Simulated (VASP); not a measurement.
## Gap of Cu2O (Cuprite), level by level

Which functional reproduces the measured band gap of Cu2O (Cuprite), and what does it cost? The levels: LDA, PBEsol, PBE, r2SCAN, TB-mBJ, BLYP, AM05, HSE06, r2SCAN-EpsX and r2SCAN0. The start is a cell from a database of measured crystal structures.

Method: LDA; plane waves and PAW (Cu, O), in the first sound run; inputs show where later runs differ, in VASP 6.6.1.

Experimental background.

For Cu2O, cuprite (literature value for bulk), “Importance of surface oxygen vacancies for ultrafast hot carrier relaxation and transport in Cu2O” (2021, arxiv:2103.03167) quotes earlier work: band gap (direct band gap, experimental column) 2.17 eV.

The database entry behind the starting cell differs from later determinations by our own check (0.1 to 0.3 % short, probably kX units), so it need not match the best structure at ambient conditions.

## 1. The structure

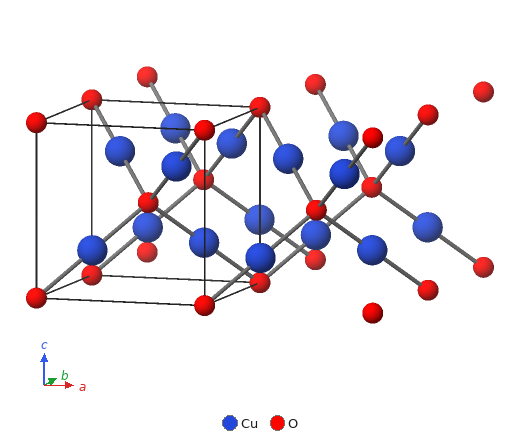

Start, viewed slightly off an axis; copper blue, oxygen red. 2×2×1 cells are drawn. Bonds to atoms that aren't drawn are left out. Some periodic images of atoms are drawn too.

Coordinates:

```xyz
6
Lattice="4.2600 0.0000 0.0000 0.0000 4.2600 0.0000 0.0000 0.0000 4.2600" Properties=species:S:1:pos:R:3 pbc="T T T"
Cu    1.0650    1.0650    1.0650
Cu    1.0650    3.1950    3.1950
Cu    3.1950    3.1950    1.0650
Cu    3.1950    1.0650    3.1950
O     0.0000    0.0000    0.0000
O     2.1300    2.1300    2.1300
```

## 2. Bands with LDA

Levels along the symmetry lines show where the bands peak and cross; KPOINTS_OPT computes them in the converged potential. LDA, the lowest rung, knows the local density alone.

INCAR reads:

```
SYSTEM = Cu2O
PREC = Accurate
ENCUT = 520
EDIFF = 1E-06
NELM = 100
ISMEAR = 0
SIGMA = 0.02
LREAL = .FALSE.
ALGO = Normal
GGA = CA
NBANDS = 44
LASPH = .TRUE.
LORBIT = 11
LWAVE = .FALSE.
LCHARG = .FALSE.
KPAR = 2
NCORE = 4
```

POSCAR reads:

```
Cu2O
1.0
    4.2600000000      0.0000000000      0.0000000000
    0.0000000000      4.2600000000      0.0000000000
    0.0000000000      0.0000000000      4.2600000000
Cu O
4 2
Direct
    0.2500000000      0.2500000000      0.2500000000
    0.2500000000      0.7500000000      0.7500000000
    0.7500000000      0.7500000000      0.2500000000
    0.7500000000      0.2500000000      0.7500000000
    0.0000000000      0.0000000000      0.0000000000
    0.5000000000      0.5000000000      0.5000000000
```

KPOINTS reads:

```
Automatic mesh
0
Gamma
3 3 3
0 0 0
```

KPOINTS_OPT reads:

```
Line mode
16
Line-mode
Reciprocal
  0.00000000   0.00000000   0.00000000 GAMMA
  0.00000000   0.50000000   0.00000000 X

  0.00000000   0.50000000   0.00000000 X
  0.50000000   0.50000000   0.00000000 M

  0.50000000   0.50000000   0.00000000 M
  0.00000000   0.00000000   0.00000000 GAMMA

  0.00000000   0.00000000   0.00000000 GAMMA
  0.50000000   0.50000000   0.50000000 R

  0.50000000   0.50000000   0.50000000 R
  0.00000000   0.50000000   0.00000000 X

  0.50000000   0.50000000   0.00000000 M
  0.50000000   0.50000000   0.50000000 R
```

PAW data sets: Cu and O (PBE family, release 64).

Launch:

```console
$ mpirun -np 8 vasp_std
```

Numbers of over 12 decimals in the logs are rounded to 6 here.

What it wrote:

```text
[banner, memory and clock lines left out]
running    8 mpi-ranks, on    1 nodes
 distrk:  each k-point on    4 cores,    2 groups
 distr:  one band on    4 cores,    1 groups

 POSCAR found type information on POSCAR CuO
 POSCAR found :  2 types and       6 ions
|                                                                             |
|               ----> ADVICE to this user running VASP <----                  |
|                                                                             |
|     You enforced a specific xc type in the INCAR file but a different       |
|     [... a line on the potential file left out ...]
|     I HOPE YOU KNOW WHAT YOU ARE DOING!                                     |
|                                                                             |

 LDA part: xc-table for (Slater(with rela. corr.)+CA(PZ))
 , standard interpolation
 POSCAR, INCAR and KPOINTS ok, starting setup
 FFT: planning ... GRIDC
 FFT: planning ... GRID_SOFT
 FFT: planning ... GRID
 WAVECAR not read
 entering main loop
       N       E                     dE             d eps       ncg     rms          rms(c)
DAV:   1     0.554006408732E+03    0.55401E+03   -0.23445E+04   352   0.197E+03
DAV:   2     0.609112427650E+02   -0.49310E+03   -0.45630E+03   352   0.405E+02
DAV:   3    -0.333670871164E+02   -0.94278E+02   -0.88148E+02   392   0.190E+02
DAV:   4    -0.390919021624E+02   -0.57248E+01   -0.56323E+01   480   0.549E+01
DAV:   5    -0.391845790770E+02   -0.92677E-01   -0.92610E-01   472   0.704E+00    0.201E+01
DAV:   6    -0.372513729675E+02    0.19332E+01   -0.52306E+01   456   0.129E+02    0.144E+01
DAV:   7    -0.326206907535E+02    0.46307E+01   -0.14001E+01   476   0.835E+01    0.284E+00
DAV:   8    -0.326254249771E+02   -0.47342E-02   -0.11229E+00   504   0.724E+00    0.145E+00
DAV:   9    -0.325946165200E+02    0.30808E-01   -0.62446E-02   460   0.285E+00    0.655E-01
DAV:  10    -0.325879207095E+02    0.66958E-02   -0.26099E-02   472   0.255E+00    0.185E-01
DAV:  11    -0.325875047517E+02    0.41596E-03   -0.21620E-03   488   0.567E-01    0.688E-02
DAV:  12    -0.325874201412E+02    0.84610E-04   -0.25456E-04   460   0.176E-01    0.192E-02
DAV:  13    -0.325874217043E+02   -0.15631E-05   -0.76803E-05   484   0.962E-02    0.725E-03
DAV:  14    -0.325874210773E+02    0.62697E-06   -0.44041E-06   368   0.346E-02
   1 F= -.32587421E+02 E0= -.32587421E+02  d E =-.369516E-24
 Start KPOINTS_OPT (optional k-point list driver)
k-point batch [1-4\96]
       N       E                     dE             ncg
DAV:   1     0.234130097486E+04    0.20059E+04      360
DAV:   2     0.444006116656E+03   -0.18973E+04      352
DAV:   3     0.772549076265E+02   -0.36675E+03      396
DAV:   4     0.534540566805E+02   -0.23801E+02      496
DAV:   5     0.532219425541E+02   -0.23211E+00      432
DAV:   6     0.532176219941E+02   -0.43206E-02      524
DAV:   7     0.532175522700E+02   -0.69724E-04      448
DAV:   8     0.532175492091E+02   -0.30608E-05      412
DAV:   9     0.532175490539E+02   -0.15528E-06      280
[...]
k-point batch [93-96\96]
       N       E                     dE             ncg
DAV:   1     0.228565056653E+04   -0.56800E+04      360
DAV:   2     0.408610739416E+03   -0.18770E+04      352
DAV:   3     0.592066606594E+02   -0.34940E+03      368
DAV:   4     0.416234122559E+02   -0.17583E+02      488
DAV:   5     0.414443684225E+02   -0.17904E+00      432
DAV:   6     0.414409810708E+02   -0.33874E-02      452
DAV:   7     0.414408738324E+02   -0.10724E-03      424
DAV:   8     0.414408680759E+02   -0.57564E-05      380
DAV:   9     0.414408677877E+02   -0.28829E-06      312
```

It took 38 s on 8 MPI ranks of Intel Xeon Platinum 8488C (Sapphire Rapids), shared host; peak memory 1 GiB.

Lines that name or quote the potential files are left out of all logs, and their timing lines are given in words.

OUTCAR, selected parts (step 2):

```text
ion  position               nearest neighbor table
   1  0.250  0.250  0.250-   5 1.84   6 1.84
   2  0.250  0.750  0.750-   5 1.84   6 1.84
   3  0.750  0.750  0.250-   5 1.84   6 1.84
   4  0.750  0.250  0.750-   5 1.84   6 1.84
   5  0.000  0.000  0.000-   1 1.84   2 1.84   3 1.84   4 1.84
   6  0.500  0.500  0.500-   1 1.84   2 1.84   3 1.84   4 1.84

  LATTYP: Found a simple cubic cell.
 ALAT       =     4.2600000000

 Subroutine GETGRP returns: Found 48 space group operations
 (whereof 24 operations were pure point group operations)

The static configuration has the point symmetry T_d .
 The point group associated with its full space group is O_h .

 Found      4 irreducible k-points:

   k-points           NKPTS =      4   k-points in BZ     NKDIM =      4   number of bands    NBANDS=     44

   dimension x,y,z NGX =    32 NGY =   32 NGZ =   32
   dimension x,y,z NGXF=    64 NGYF=   64 NGZF=   64

   ENCUT  =  520.0 eV  38.22 Ry    6.18 a.u.   7.92  7.92  7.92*2*pi/ulx,y,z

   NELECT =      56.0000    total number of electrons

 k-points in reciprocal lattice and weights: Automatic mesh
   0.00000000  0.00000000  0.00000000       0.037
   0.33333333  0.00000000  0.00000000       0.222
   0.33333333  0.33333333  0.00000000       0.444
   0.33333333  0.33333333  0.33333333       0.296

 average (electrostatic) potential at core
       1 -65.7776       2 -65.7776       3 -65.7776       4 -65.7776       5 -71.9178
       6 -71.9178

 E-fermi :   4.4807

 k-point     1 :       0.0000    0.0000    0.0000
  band No.  band energies     occupation
    ...
     24       2.7669      2.00000
     25       2.7669      2.00000
     26       4.3398      2.00000
     27       4.3398      2.00000
     28       4.3398      2.00000
     29       4.8854      0.00000
     30       5.5552      0.00000
     31       5.5552      0.00000
     32      12.2262      0.00000
     33      12.2262      0.00000
    ...

 k-point     2 :       0.3333    0.0000    0.0000
  band No.  band energies     occupation
    ...
     24       2.6692      2.00000
     25       2.9424      2.00000
     26       2.9424      2.00000
     27       4.0822      2.00000
     28       4.0822      2.00000
     29       5.7869      0.00000
     30       7.0731      0.00000
     31       7.0930      0.00000
     32      10.3321      0.00000
     33      11.8190      0.00000
    ...

 k-point     3 :       0.3333    0.3333    0.0000
  band No.  band energies     occupation
    ...
     24       2.9555      2.00000
     25       2.9908      2.00000
     26       3.0335      2.00000
     27       3.6822      2.00000
     28       3.8834      2.00000
     29       6.2082      0.00000
     30       6.7403      0.00000
     31       7.9179      0.00000
     32       8.7008      0.00000
     33      11.0033      0.00000
    ...

  Total       -3.2766930     -3.2766930     -3.2766930      0.0000000      0.0000000     -0.0000000
  in kB      -67.9074691    -67.9074691    -67.9074691      0.0000000      0.0000000     -0.0000000
  external PRESSURE =     -67.9074691 kB  Pullay stress =       0.0000000 kB

  energy-cutoff  :      520.00
  volume of cell :       77.31
      direct lattice vectors                 reciprocal lattice vectors
     4.260000000  0.000000000  0.000000000     0.234741784  0.000000000  0.000000000
     0.000000000  4.260000000  0.000000000     0.000000000  0.234741784  0.000000000
     0.000000000  0.000000000  4.260000000     0.000000000  0.000000000  0.234741784

 POSITION                                       TOTAL-FORCE (eV/Angst)
 -----------------------------------------------------------------------------------
      1.06500      1.06500      1.06500         0.000000      0.000000     -0.000000
      1.06500      3.19500      3.19500        -0.000000     -0.000000     -0.000000
      3.19500      3.19500      1.06500         0.000000      0.000000      0.000000
      3.19500      1.06500      3.19500        -0.000000     -0.000000      0.000000
      0.00000      0.00000      0.00000         0.000000     -0.000000     -0.000000
      2.13000      2.13000      2.13000        -0.000000     -0.000000     -0.000000
 -----------------------------------------------------------------------------------
    total drift:                               -0.000000      0.000000      0.000000

  FREE ENERGIE OF THE ION-ELECTRON SYSTEM (eV)
  ---------------------------------------------------
  free  energy   TOTEN  =       -32.5874210773 eV

  energy  without entropy=      -32.5874210773  energy(sigma->0) =      -32.58742108

 total charge
# of ion       s       p       d       tot
------------------------------------------
    1        0.436   0.332   9.234  10.001
    2        0.436   0.332   9.234  10.001
    3        0.436   0.332   9.234  10.001
    4        0.436   0.332   9.234  10.001
    5        1.528   3.463   0.000   4.991
    6        1.528   3.463   0.000   4.991
--------------------------------------------------
tot          4.799   8.253  36.935  49.988

[... 1 further part left out ...]
```

The PAW data sets were made with PBE, though LDA sets exist; this is a small mismatch. At this level the cell is under a tension of 6.8 GPa, so at these settings it is away from equilibrium.

This step gave:

* SCF cycles: 14
* electrons: 56
* bands: 44
* irreducible k-points: 4
* symmetry operations: 48
* free energy (TOTEN): -32.59 eV
* Fermi energy: 4.481 eV
* pressure: -6.791 GPa
* metallic: no
* least gap on mesh and path: 0.5454 eV
* least direct gap on mesh and path: 0.5456 eV
* valence top at k: 0, 0, 0
* conduction bottom at k: 0, 0, 0
* least direct gap at k: 0, 0, 0

Electronic bands along the path, in eV, zero at the valence-band top; v1 is the highest filled band, c1 the lowest empty one:

| point | v4 | v3 | v2 | v1 | c1 | c2 | c3 | c4 |
| --- | --- | --- | --- | --- | --- | --- | --- | --- |
| Γ | -1.57 | 0.00 | 0.00 | 0.00 | 0.55 | 1.22 | 1.22 | 7.89 |
| X | -1.18 | -1.18 | -0.41 | -0.41 | 2.27 | 2.27 | 4.21 | 4.21 |
| M | -1.20 | -1.20 | -0.67 | -0.67 | 1.91 | 1.91 | 3.85 | 3.85 |
| Γ | -1.57 | 0.00 | 0.00 | 0.00 | 0.55 | 1.22 | 1.22 | 7.89 |
| R | -1.02 | -0.57 | -0.57 | -0.57 | 2.44 | 2.44 | 2.44 | 4.86 |
| X | -1.18 | -1.18 | -0.41 | -0.41 | 2.27 | 2.27 | 4.21 | 4.21 |
| jump to M | -1.20 | -1.20 | -0.67 | -0.67 | 1.91 | 1.91 | 3.85 | 3.85 |
| R | -1.02 | -0.57 | -0.57 | -0.57 | 2.44 | 2.44 | 2.44 | 4.86 |

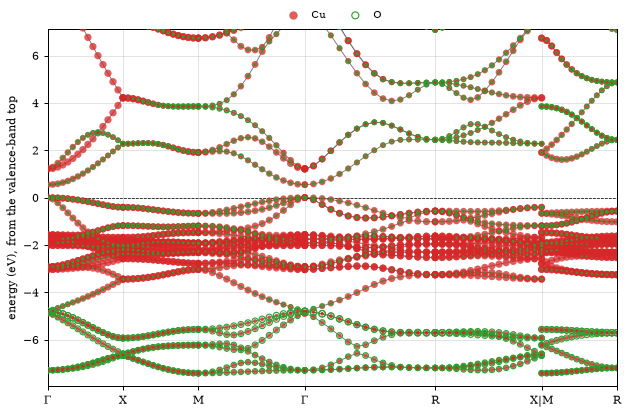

Electronic bands along the path; dots are coloured as in the legend, and their area grows with the weight.

The gap is 0.55 eV, direct at Γ. The direct gap lies -1.62 eV from the measured 2.17 eV.

## 3. Bands with PBEsol

This step: PBEsol; plane waves and PAW (Cu, O) (VASP 6.6.1).

PBEsol restores the gradient expansion of exchange and is tuned for the cells of solids.

Edit INCAR of step 2 so:

```diff
@@ -9,3 +9,3 @@
 ALGO = Normal
-GGA = CA
+GGA = PS
 NBANDS = 44
```

POSCAR is that of step 2.

KPOINTS is that of step 2.

KPOINTS_OPT is that of step 2.

Launch:

```console
$ mpirun -np 8 vasp_std
```

What it wrote:

```text
[banner, memory and clock lines left out]
running    8 mpi-ranks, on    1 nodes
 distrk:  each k-point on    4 cores,    2 groups
 distr:  one band on    4 cores,    1 groups

 POSCAR found type information on POSCAR CuO
 POSCAR found :  2 types and       6 ions
 [... a notice as in an earlier step ...]

 LDA part: xc-table for (Slater+PW92), standard interpolation
 POSCAR, INCAR and KPOINTS ok, starting setup
 FFT: planning ... GRIDC
 FFT: planning ... GRID_SOFT
 FFT: planning ... GRID
 WAVECAR not read
 entering main loop
       N       E                     dE             d eps       ncg     rms          rms(c)
DAV:   1     0.555916670047E+03    0.55592E+03   -0.23466E+04   352   0.197E+03
DAV:   2     0.634202487757E+02   -0.49250E+03   -0.45548E+03   352   0.405E+02
DAV:   3    -0.304472948447E+02   -0.93868E+02   -0.87806E+02   392   0.189E+02
DAV:   4    -0.361189262538E+02   -0.56716E+01   -0.55844E+01   480   0.545E+01
DAV:   5    -0.361966389780E+02   -0.77713E-01   -0.77665E-01   456   0.669E+00    0.195E+01
DAV:   6    -0.341804266427E+02    0.20162E+01   -0.47845E+01   456   0.124E+02    0.139E+01
DAV:   7    -0.299337340270E+02    0.42467E+01   -0.13039E+01   468   0.802E+01    0.282E+00
DAV:   8    -0.299503315731E+02   -0.16598E-01   -0.99762E-01   492   0.650E+00    0.149E+00
DAV:   9    -0.299247789965E+02    0.25553E-01   -0.48305E-02   456   0.261E+00    0.568E-01
DAV:  10    -0.299199025114E+02    0.48765E-02   -0.19590E-02   472   0.212E+00    0.189E-01
DAV:  11    -0.299196223630E+02    0.28015E-03   -0.20915E-03   484   0.546E-01    0.749E-02
DAV:  12    -0.299195251153E+02    0.97248E-04   -0.30727E-04   480   0.186E-01    0.163E-02
DAV:  13    -0.299195272632E+02   -0.21479E-05   -0.64803E-05   460   0.937E-02    0.693E-03
DAV:  14    -0.299195268117E+02    0.45147E-06   -0.51161E-06   380   0.357E-02
   1 F= -.29919527E+02 E0= -.29919527E+02  d E =-.574486E-40
 Start KPOINTS_OPT (optional k-point list driver)
k-point batch [1-4\96]
       N       E                     dE             ncg
DAV:   1     0.239389778011E+04    0.20585E+04      360
DAV:   2     0.498185223707E+03   -0.18957E+04      352
DAV:   3     0.134312126759E+03   -0.36387E+03      396
DAV:   4     0.110892006417E+03   -0.23420E+02      496
DAV:   5     0.110666253195E+03   -0.22575E+00      420
DAV:   6     0.110661725209E+03   -0.45280E-02      508
DAV:   7     0.110661647614E+03   -0.77594E-04      444
DAV:   8     0.110661644059E+03   -0.35549E-05      420
DAV:   9     0.110661643922E+03   -0.13769E-06      276
[...]
k-point batch [93-96\96]
       N       E                     dE             ncg
DAV:   1     0.234119681228E+04   -0.56245E+04      360
DAV:   2     0.463935120036E+03   -0.18773E+04      352
DAV:   3     0.116597395437E+03   -0.34734E+03      368
DAV:   4     0.992137895507E+02   -0.17384E+02      480
DAV:   5     0.990165978515E+02   -0.19719E+00      432
DAV:   6     0.990122318121E+02   -0.43660E-02      460
DAV:   7     0.990120942408E+02   -0.13757E-03      432
DAV:   8     0.990120878708E+02   -0.63699E-05      356
DAV:   9     0.990120875064E+02   -0.36443E-06      320
```

Elapsed: 43 s, on 8 MPI ranks; peak memory 1.1 GiB; 4.4 min of CPU time.

From OUTCAR (step 3):

```text
 Found      4 irreducible k-points:

   NELECT =      56.0000    total number of electrons

 E-fermi :   4.8051

 k-point     1 :       0.0000    0.0000    0.0000
  band No.  band energies     occupation
    ...
     24       3.0472      2.00000
     25       3.0472      2.00000
     26       4.6197      2.00000
     27       4.6197      2.00000
     28       4.6197      2.00000
     29       5.1239      0.00000
     30       5.7881      0.00000
     31       5.7881      0.00000
     32      12.5188      0.00000
     33      12.5188      0.00000
    ...

 k-point     2 :       0.3333    0.0000    0.0000
  band No.  band energies     occupation
    ...
     24       2.9499      2.00000
     25       3.2165      2.00000
     26       3.2165      2.00000
     27       4.3657      2.00000
     28       4.3657      2.00000
     29       6.0257      0.00000
     30       7.3108      0.00000
     31       7.3426      0.00000
     32      10.5761      0.00000
     33      12.1257      0.00000
    ...

  Total       -0.9966075     -0.9966075     -0.9966075     -0.0000000     -0.0000000     -0.0000000
  in kB      -20.6540848    -20.6540848    -20.6540848     -0.0000000     -0.0000000     -0.0000000
  external PRESSURE =     -20.6540848 kB  Pullay stress =       0.0000000 kB

 POSITION                                       TOTAL-FORCE (eV/Angst)
 -----------------------------------------------------------------------------------
      1.06500      1.06500      1.06500        -0.000000      0.000000      0.000000
      1.06500      3.19500      3.19500         0.000000      0.000000     -0.000000
      3.19500      3.19500      1.06500         0.000000     -0.000000     -0.000000
      3.19500      1.06500      3.19500        -0.000000     -0.000000      0.000000
      0.00000      0.00000      0.00000        -0.000000      0.000000      0.000000
      2.13000      2.13000      2.13000        -0.000000      0.000000      0.000000
 -----------------------------------------------------------------------------------
    total drift:                               -0.000000      0.000000      0.000000

  FREE ENERGIE OF THE ION-ELECTRON SYSTEM (eV)
  ---------------------------------------------------
  free  energy   TOTEN  =       -29.9195268117 eV

  energy  without entropy=      -29.9195268117  energy(sigma->0) =      -29.91952681

 total charge
# of ion       s       p       d       tot
------------------------------------------
    1        0.429   0.329   9.223   9.981
    2        0.429   0.329   9.223   9.981
    3        0.429   0.329   9.223   9.981
    4        0.429   0.329   9.223   9.981
    5        1.538   3.468   0.000   5.006
    6        1.538   3.468   0.000   5.006
--------------------------------------------------
tot          4.793   8.253  36.891  49.937

[... 9 parts as in an earlier step ...]

[... 3 further parts left out ...]
```

The PAW data sets were made with PBE, which is usual practice but a small mismatch for other functionals. At this level the cell is under a tension of 2.1 GPa, so at these settings it is away from equilibrium.

This step gave:

* free energy (TOTEN): -29.92 eV
* Fermi energy: 4.805 eV
* pressure: -2.065 GPa
* least gap on mesh and path: 0.5040 eV
* least direct gap on mesh and path: 0.5042 eV

Electronic bands along the path, in eV, zero at the valence-band top; v1 is the highest filled band, c1 the lowest empty one:

| point | v4 | v3 | v2 | v1 | c1 | c2 | c3 | c4 |
| --- | --- | --- | --- | --- | --- | --- | --- | --- |
| Γ | -1.57 | 0.00 | 0.00 | 0.00 | 0.50 | 1.17 | 1.17 | 7.90 |
| X | -1.19 | -1.19 | -0.40 | -0.40 | 2.24 | 2.24 | 4.17 | 4.17 |
| M | -1.21 | -1.21 | -0.66 | -0.66 | 1.86 | 1.86 | 3.83 | 3.83 |
| Γ | -1.57 | 0.00 | 0.00 | 0.00 | 0.50 | 1.17 | 1.17 | 7.90 |
| R | -1.01 | -0.57 | -0.57 | -0.57 | 2.40 | 2.40 | 2.40 | 4.86 |
| X | -1.19 | -1.19 | -0.40 | -0.40 | 2.24 | 2.24 | 4.17 | 4.17 |
| jump to M | -1.21 | -1.21 | -0.66 | -0.66 | 1.86 | 1.86 | 3.83 | 3.83 |
| R | -1.01 | -0.57 | -0.57 | -0.57 | 2.40 | 2.40 | 2.40 | 4.86 |

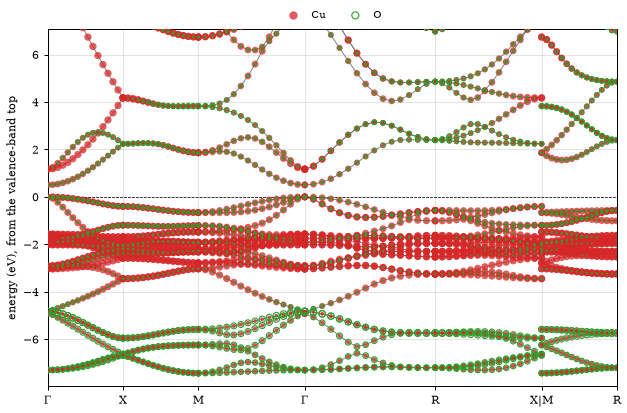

Electronic bands along the path; dots are coloured as in the legend, and their area grows with the weight.

The gap is 0.50 eV, direct at Γ. Against LDA that is -0.04 eV; the cost is about the same. The direct gap lies -1.67 eV from the measured 2.17 eV.

[end of part 1 of 6]

[Lines on the potential files, build, host, timing and source positions are cut from VASP's logs without a mark.]

[Logs are printed without paths, hosts, clocks, repeated set-up lines and the standing remarks that a program may print on its own settings, such as how far it seeks lower states.]

[Hosts, paths, dates, database ids (printed as entryN), source tags and the programs' standing remarks are cut or masked in the printed files.]

[A measured line is paired with the nearest computed mode of its activity, which favours agreement.]

[In band tables of VASP the shares of atoms and orbitals are scaled to a sum of 1 inside the atoms' spheres.]
